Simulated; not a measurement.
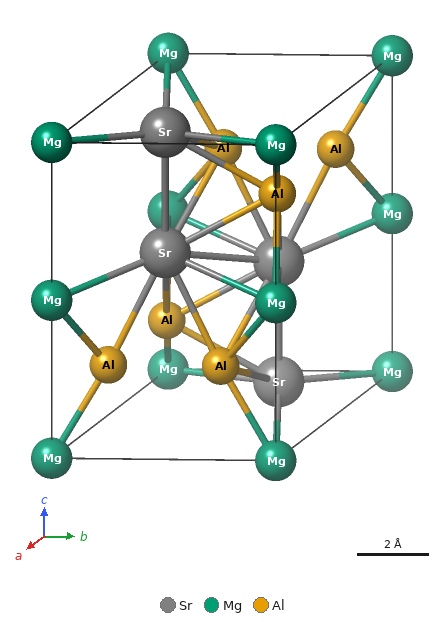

Figure 1. The structure (ball-and-stick view of the cell of the calculation, seen at an oblique angle). An atom can appear more than once, as a periodic image.

Single-point calculation, with input and output: Sr₂MgAl₃

- system: Sr₂MgAl₃ (P6₃/mmc, 12 atoms in the cell)
- method: DFT PBE, scalar-relativistic, plane waves, PAW, no spin polarisation

The structure derives from an entry of the Crystallography Open Database. It belongs to a series of runs on one base structure; here: structure reported for this formula (P6_3/mmc, No. 194). Figures and captions count atoms from 1; the log counts them from 0 in places.

Log:
```
Engine: dft, aarch64-unknown-linux-gnu
Pseudopotentials: kind: paw
Pseudopotential: Sr, paw, valence charge 10, recommended cutoff 420 eV (normal), Sr.paw
Pseudopotential: Mg, paw, valence charge 10, recommended cutoff 420 eV (normal), Mg.paw
Pseudopotential: Al, paw, valence charge 3, recommended cutoff 420 eV (normal), Al.paw
Functional definition: PBE
  parameter kappa = 0.804
  parameter beta = 0.06672455060314922
  exchange = pbe_x(kappa = kappa, mu = beta*pi^2/3)
  correlation = pbe_c(beta = beta)
Crystal: 12 atoms, lattice volume = 356.315 Å³
Basis set: ecut = 420 eV, 6957 PW (Γ), exchange–correlation on 90×90×144 points (8 copies of the dense FFT grid, shifted against one another)
Bands: 51, of which v1, the nominal top of the filled ones, is band 39 counted from 1 (38 counted from 0)
Symmetry: 24 space group operations
Space group: P63/mmc (ITA 194), of the structure as read, at distance tolerance 7.1e-5 Å
k-points: 6 of 18
Non-local potential: Sr, projectors of the file, l = 0: 3, l = 1: 2, l = 2: 2
Non-local potential: Mg, projectors of the file, l = 0: 3, l = 1: 2, l = 2: 1
Non-local potential: Al, projectors of the file, l = 0: 2, l = 1: 2, l = 2: 1
PAW form: soft (Blöchl's): semilocal exchange-correlation on the pseudo side does not see the compensation charge
PAW one-centre angular grid: Sr, 110 points (default); XC on 64 Gauss nodes
PAW one-centre angular grid: Mg, 110 points (default); XC on 64 Gauss nodes
PAW one-centre angular grid: Al, 110 points (default); XC on 64 Gauss nodes
Initial density: superposition of atomic densities (neutral atoms: chi_scale 0, normalization atom), corrected by the library's trained network
Initial wavefunctions: pseudopotential atomic-orbital guess
Functional: x = pbe(κ = 0.804, μ = 0.2195149727645171), c = pbe(β = 0.06672455060314922)
SCF iter   1: F=—  HF=-21250.190595 eV  |F-HF|=—  |Δ(HF+E_count)|=         —  Δρ=2.15e-3  dr2=4.40e-2  ethr=1.77e-3  ⟨swp⟩=12.7  Hψ=1894  notcnv=0
preconditioner: auto → Resta (q_TF=auto, 2.118 Å⁻¹)  ε∞=7.5  [insulator: Δε(μ)=0.120 eV  Ē_g=4.215 eV  σ=0.100 eV  W_gap=0.60  n_scr=54 (ndim 8)  ℏωp=10.8 eV  f_vac=0.000  D(μ)=7.90/eV (n_scr^D=42)  ε∞_Penn≈7.5]
SCF iter   2: F=—  HF=-21250.184550 eV  |F-HF|=—  |Δ(HF+E_count)|=   6.04e-3  Δρ=1.32e-3  dr2=1.41e-2  ethr=5.64e-5  ⟨swp⟩=1.5  Hψ=398  notcnv=0
SCF iter   3: F=—  HF=-21250.182649 eV  |F-HF|=—  |Δ(HF+E_count)|=   1.90e-3  Δρ=2.81e-4  dr2=4.47e-4  ethr=1.80e-5  ⟨swp⟩=2.0  Hψ=387  notcnv=0
automatic band count: iteration 3 solves 50 bands in place of 51: the levels show a gap, and the empty bands left out lie too high to hold charge; the band table lists the bands solved (type scf.n_extra_bands for more)
SCF iter   4: F=—  HF=-21250.182662 eV  |F-HF|=—  |Δ(HF+E_count)|=   1.30e-5  Δρ=1.05e-4  dr2=5.88e-5  ethr=5.73e-7  ⟨swp⟩=2.0  Hψ=514  notcnv=0
SCF iter   5: F=—  HF=-21250.182723 eV  |F-HF|=—  |Δ(HF+E_count)|=   6.13e-5  Δρ=2.39e-5  dr2=3.01e-6  ethr=7.53e-8  ⟨swp⟩=2.2  Hψ=424  notcnv=0
SCF iter   6: F=—  HF=-21250.182723 eV  |F-HF|=—  |Δ(HF+E_count)|=   2.93e-7  Δρ=7.74e-6  dr2=3.51e-7  ethr=3.86e-9  ⟨swp⟩=2.0  Hψ=511  notcnv=0
SCF iter   7: F=-21250.182723 eV  HF=-21250.182723 eV  |F-HF|=7.82e-10  |Δ(HF+E_count)|=   3.03e-8  Δρ=2.00e-6  dr2=1.45e-8  ethr=1.28e-10  ⟨swp⟩=11.8  Hψ=1546  notcnv=0
SCF 1 converged in 7 iterations: F = -21250.182723 eV  dr2 = 1.45e-8
  greatest PAW one-centre occupation: 1.000 electrons in one spin orbital (limit 2), on the Mg atom at site 5 (counted from 0), in its partial waves of l = 0
```

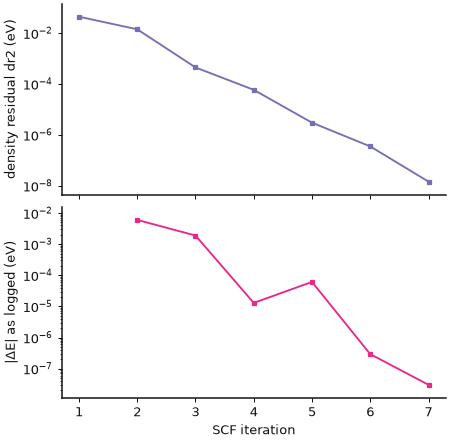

Figure 2. Convergence of the self-consistent field: density residual dr2 and size of the energy change against the SCF iteration. The residual falls at every step.

```
SCF converged after 7 iterations
Free energy (F): -21250.182723 eV
Harris-Foulkes:  -21250.182723 eV  (|F-HF|=7.82e-10)
Internal energy: -21250.139732 eV  (E = F + TS)
E sigma→0 (E₀):  -21250.161228 eV
Entropy (-TS):   -0.042991 eV (-3.583 meV/atom)
Fermi energy:    5.677660 eV
--- Per-component energies (eV) ---
  E_band       = -1165.048790
  E_kinetic    = 1237.931198
  E_local      = -6635.689774  (includes V_loc(G=0)·N_el)
  E_nonlocal   = 1059.106095
  E_hartree    = 2144.170920
  E_xc         = -973.233267
  E_vxc        = -875.117511  (∫ρ·V_xc dr)
  E_paw        = -14166.003209  (= ΣΔE_a)
  E_vpaw       = -239.619849  (= ΣTr[D̂ρ^β])
  E_aug_tail   = -0.000019  (compensation charges beyond the density's cutoff)
  E_ewald      = -3916.421675
  E_smearing   = -0.042991  (= −TS)
  E_closure    = 0.000000  (closes the sum)
  Σ components = -21250.182723   (vs F -21250.182723, Δ=0.00e0)
--- Forces (eV/Å), atoms counted from 1 ---
  atom   1  Sr     0.00000000     0.00000000     0.12182383
  atom   2  Sr     0.00000000    -0.00000000     0.12182383
  atom   3  Sr     0.00000000     0.00000000    -0.12182383
  atom   4  Sr     0.00000000    -0.00000000    -0.12182383
  atom   5  Mg     0.00000000     0.00000000     0.00000000
  atom   6  Mg     0.00000000     0.00000000     0.00000000
  atom   7  Al     0.00000000    -0.22189074     0.00000000
  atom   8  Al     0.19216302    -0.11094537    -0.00000000
  atom   9  Al     0.19216302     0.11094537    -0.00000000
  atom  10  Al     0.00000000     0.22189074    -0.00000000
  atom  11  Al    -0.19216302     0.11094537     0.00000000
  atom  12  Al    -0.19216302    -0.11094537     0.00000000
  max |Σ_I F_I| component: 5.55e-17 eV/Å
--- Stress (GPa, compression-positive) ---
       -4.658046      -0.000000       0.000000
        0.000000      -4.658046       0.000000
        0.000000       0.000000      -5.278543
  P = ⅓ Tr σ = -4.8649 GPa (-48.649 kbar)
--- Band table (eV; the first three rows and the last of 6) ---
  k-point 0: bands = ["-70.1616", "-70.1616", "-36.9198", "-36.9198", "-36.9198", "-36.9198", "-36.9022", "-36.9022", "-30.1053", "-30.0963", "-30.0795", "-30.0705", "-12.2125", "-12.2014", "-12.1929", "-12.1929", "-12.1749", "-12.1749", "-12.0660", "-12.0631", "-12.0346", "-12.0346", "-12.0172", "-12.0172", "-1.4110", "-0.7270", "1.6395", "2.5293", "2.5293", "2.9549", "2.9549", "2.9694", "3.3437", "4.3424", "4.3424", "4.3599", "4.6161", "4.6161", "4.9846", "4.9846", "5.3581", "6.3647", "6.3647", "6.5157", "7.0729", "7.3373", "8.3612", "8.3650", "8.3650", "8.4927"]
  k-point 1: bands = ["-70.1616", "-70.1616", "-36.9198", "-36.9198", "-36.9198", "-36.9198", "-36.9022", "-36.9022", "-30.1015", "-30.1015", "-30.0742", "-30.0742", "-12.2055", "-12.2055", "-12.1844", "-12.1844", "-12.1844", "-12.1844", "-12.0662", "-12.0662", "-12.0254", "-12.0254", "-12.0254", "-12.0254", "-1.1254", "-1.1254", "2.5630", "2.5630", "2.7116", "2.7116", "2.7116", "2.7116", "3.2933", "3.2933", "4.4666", "4.4666", "4.4666", "4.4666", "5.6363", "5.6363", "5.6363", "5.6363", "6.2321", "6.2321", "7.6657", "7.6657", "8.1221", "8.1221", "8.1221", "8.1221"]
  k-point 2: bands = ["-70.1616", "-70.1616", "-36.9198", "-36.9198", "-36.9198", "-36.9198", "-36.9022", "-36.9022", "-30.0998", "-30.0908", "-30.0849", "-30.0760", "-12.2346", "-12.2138", "-12.2063", "-12.1879", "-12.1675", "-12.1456", "-12.0949", "-12.0507", "-12.0496", "-12.0216", "-12.0119", "-12.0044", "-0.9078", "-0.3559", "0.7812", "1.1317", "2.1378", "2.3546", "2.5144", "3.5734", "3.8961", "3.9752", "4.6631", "5.1859", "5.4399", "5.4840", "5.5276", "5.7391", "5.8184", "6.0354", "6.4892", "7.0634", "7.2431", "7.7542", "7.7587", "7.8206", "8.0059", "8.0327"]
  k-point 5: bands = ["-70.1616", "-70.1616", "-36.9198", "-36.9198", "-36.9198", "-36.9198", "-36.9022", "-36.9022", "-30.0924", "-30.0924", "-30.0834", "-30.0834", "-12.2226", "-12.2226", "-12.2115", "-12.2115", "-12.1471", "-12.1471", "-12.0796", "-12.0796", "-12.0343", "-12.0343", "-12.0010", "-12.0010", "-0.1522", "-0.1522", "0.3288", "0.3288", "1.7203", "1.7203", "3.3703", "3.3703", "4.5932", "4.5932", "4.8385", "4.8385", "5.3247", "5.3247", "5.3591", "5.3591", "5.9704", "5.9704", "7.5046", "7.5046", "7.6757", "7.6757", "7.7333", "7.7333", "8.1363", "8.1363"]
```

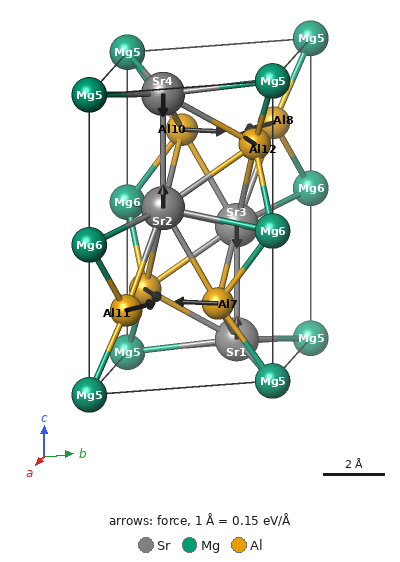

Figure 3. Forces on the atoms as black arrows (ball-and-stick view of the cell of the calculation, seen slightly off an axis; atoms are numbered from 1 in the order of the input). The largest act on all 6 Al atoms (0.22 eV/Å); all 4 Sr atoms (0.12 eV/Å). The geometry is not a stationary point of this energy.

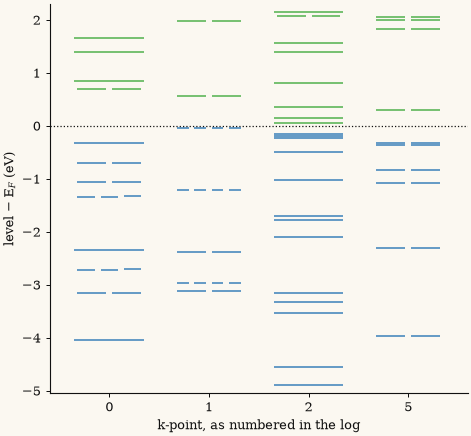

Figure 4. Kohn–Sham levels near the Fermi level (dotted) at the few k-points that the log prints; levels within 0.02 eV of each other stand side by side. The system is metallic on the full mesh.

This output came from the following input.

The input:
```yaml
crystal:
  lattice:
    - [6.36990207, 0.0, 0.0]
    - [-3.184951035, 5.5164970122, 0.0]
    - [0.0, 0.0, 10.14]
  atoms:
    - { symbol: Sr, position: [0.3333333333, 0.6666666667, 0.05962] }
    - { symbol: Sr, position: [0.6666666667, 0.3333333333, 0.55962] }
    - { symbol: Sr, position: [0.3333333333, 0.6666666667, 0.44038] }
    - { symbol: Sr, position: [0.6666666667, 0.3333333333, 0.94038] }
    - { symbol: Mg, position: [0.0, 0.0, 0.0] }
    - { symbol: Mg, position: [0.0, 0.0, 0.5] }
    - { symbol: Al, position: [0.8336, 0.6672, 0.25] }
    - { symbol: Al, position: [0.1664, 0.8336, 0.75] }
    - { symbol: Al, position: [0.3328, 0.1664, 0.25] }
    - { symbol: Al, position: [0.1664, 0.3328, 0.75] }
    - { symbol: Al, position: [0.8336, 0.1664, 0.25] }
    - { symbol: Al, position: [0.6672, 0.8336, 0.75] }
basis:
  ecutwfc: 420
kpoints:
  mp_grid: { grid: [3, 3, 2] }
hamiltonian:
  xc: pbe
scf:
  occupations: { method: gaussian, width: 0.1 }
  lower_state_search: "off"
output:
  forces: true
  stress: true
  eigenvalues: true
```

Command:
```bash
dft run input.yaml --threads 1 --pin off --max-ram 2560MiB --backend cpu --events-out ev --progress --plain --runs-dir out
```

Results in brief:

```json
{"quantity": "outcome", "value": "converged"}
{"quantity": "space group (tolerance 0.01 Å)", "value": "P6₃/mmc (194)"}
{"quantity": "electrons treated", "value": "78"}
{"quantity": "free energy", "value": "−21250.1827 eV"}
{"quantity": "Fermi energy", "value": "5.678 eV"}
{"quantity": "gap on the k-point mesh", "value": "none (metallic)"}
{"quantity": "pressure", "value": "−4.86 GPa"}
{"quantity": "largest force (length of the vector)", "value": "0.222 eV/Å"}
{"quantity": "hardware", "value": "1 thread of Arm Neoverse V2, 24 GiB of memory available, shared host"}
{"quantity": "wall time", "value": "6.7 s"}
{"quantity": "peak memory", "value": "0.53 GiB"}
```
